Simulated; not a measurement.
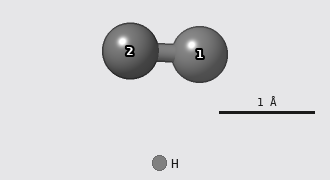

Figure 1. The starting structure (ball-and-stick view, seen at a tilt; atoms are numbered from 1 in the order of the input). Bond lengths as drawn: H–H 0.75 Å.

H$_{2}$: geometry relaxation

H$_{2}$, computed with RKS PBE0-D4/def2-TZVP.

Figures and captions count atoms from 1; the log counts them from 0 in places.

### The input
```yaml
crystal:
  periodic: [false, false, false]
  atoms:
    - {symbol: H, position_ang: [0.633364, 2.239948, 1.165589]}
    - {symbol: H, position_ang: [1.288188, 1.880940, 1.149927]}
basis:
  gaussian: {orbitals: def2-TZVP}
hamiltonian: {xc: pbe0, dispersion: d4}
relax: {f_tol: 0.005, max_steps: 200}
```

Run on 8 threads of Arm Neoverse V1, 23 GiB of memory available, shared host.

Command:
```bash
dft run in.yaml --threads 8 --pin off --events-out ev --progress --plain --max-ram 19148MiB
```

### Log
```
Functional definition: PBE0
  name "PBE0"
  cite "Adamo & Barone, J. Chem. Phys. 110, 6158 (1999) doi:10.1063/1.478522"
  cite "Perdew, Burke & Ernzerhof, Phys. Rev. Lett. 77, 3865 (1996) doi:10.1103/PhysRevLett.77.3865"
  parent pbe
  parameter a = 0.25
  parameter kappa = 0.804
  parameter beta = 0.06672455060314922
  exchange = (1 - a)*pbe_x(kappa = kappa, mu = beta*pi^2/3) + a*exact_x
  correlation = pbe_c(beta = beta)
88 factors; their error is unknown
mean field evaluation 1: about -31.7045 eV, gradient 5.0e0 eV
mean field evaluation 2: about -31.7888 eV, gradient 7.4e-1 eV
mean field evaluation 4: about -31.7886 eV, gradient 6.0e-2 eV
mean field evaluation 8: about -31.7886 eV, gradient 1.7e-5 eV
mean field -31.78864012 eV, -1.1682109774 hartree, gradient 1.7e-5 eV, S^2 0.000000; 0 other end points of the search recorded, 0 dependent functions left out
the calculation of the forces begins
reference -31.78865599 eV, -1.1682115605 hartree; 1, 1 occupied and 11, 11 virtual orbitals, 88 factors
relax step   1: F+E_penalty+E_count = -31.79024694 eV  Δ(F+E_penalty+E_count) = +0.000e0 eV  max|allowed force component| = 2.615e-2 eV/Å  Δτ_max = 0.0000 Å  (15 SCF iters, accepted)
these checks for a lower state are left out or cut short: starts, cluster_reference, orbital_swaps, neighbouring_geometries, increment
88 factors; their error is unknown
mean field -31.78865274 eV, -1.1682114412 hartree, gradient 5.8e-5 eV, S^2 0.000000; 0 other end points of the search recorded, 0 dependent functions left out
the calculation of the forces begins
reference -31.78866861 eV, -1.1682120242 hartree; 1, 1 occupied and 11, 11 virtual orbitals, 88 factors
relax step   2: F+E_penalty+E_count = -31.79025929 eV  Δ(F+E_penalty+E_count) = -1.235e-5 eV  max|allowed force component| = 6.547e-4 eV/Å  Δτ_max = 0.0004 Å  (12 SCF iters, accepted)
88 factors; their error is unknown
mean field evaluation 16: about -31.7887 eV, gradient 5.8e-5 eV
mean field -31.78865274 eV, -1.1682114412 hartree, gradient 5.8e-5 eV, S^2 0.000000; 1 other end points of the search recorded, 0 dependent functions left out
the calculation of the forces begins
reference -31.78866861 eV, -1.1682120242 hartree; 1, 1 occupied and 11, 11 virtual orbitals, 88 factors
Total energy: -31.79027515 eV, -1.1682710637 hartree
Atom 0 at     0.633718     2.239754     1.165581 Å, force     0.000655    -0.000359    -0.000016 eV/Å
Atom 1 at     1.287834     1.881134     1.149935 Å, force    -0.000655     0.000359     0.000016 eV/Å
Dipole moment:     0.000000    -0.000000    -0.000000 e Å
```

### Trajectory as extended XYZ (Å, eV, eV/Å), 2 frames, from step=1 to step=2
```
2
Properties=species:S:1:pos:R:3:forces:R:3 step=1 energy=-31.79025
H     0.6334    2.2399    1.1656    0.0261  -0.0143  -0.0006
H     1.2882    1.8809    1.1499   -0.0261   0.0143   0.0006
2
Properties=species:S:1:pos:R:3:forces:R:3 step=2 energy=-31.79026
H     0.6337    2.2398    1.1656    0.0007  -0.0004   0.0000
H     1.2878    1.8811    1.1499   -0.0007   0.0004   0.0000
```

### Key numbers

| quantity | value |
| --- | --- |
| outcome | converged |
| total energy | −31.7903 eV |
| mean-field energy | −31.7887 eV |
| dispersion energy | −0.0016 eV |
| SCF solution under orbital rotations | stable |
| largest force (length of the vector) at the end | 0.001 eV/Å |
| dipole moment | 0.00 D |
| peak memory | 0.6 GiB |

The PBE0-D4/def2-TZVP relaxation behind this (2 atoms in its input) needed 0.15 s of wall time on 8 threads of Arm Neoverse V1. The machine was shared, so the time is rough. The program was a development build.
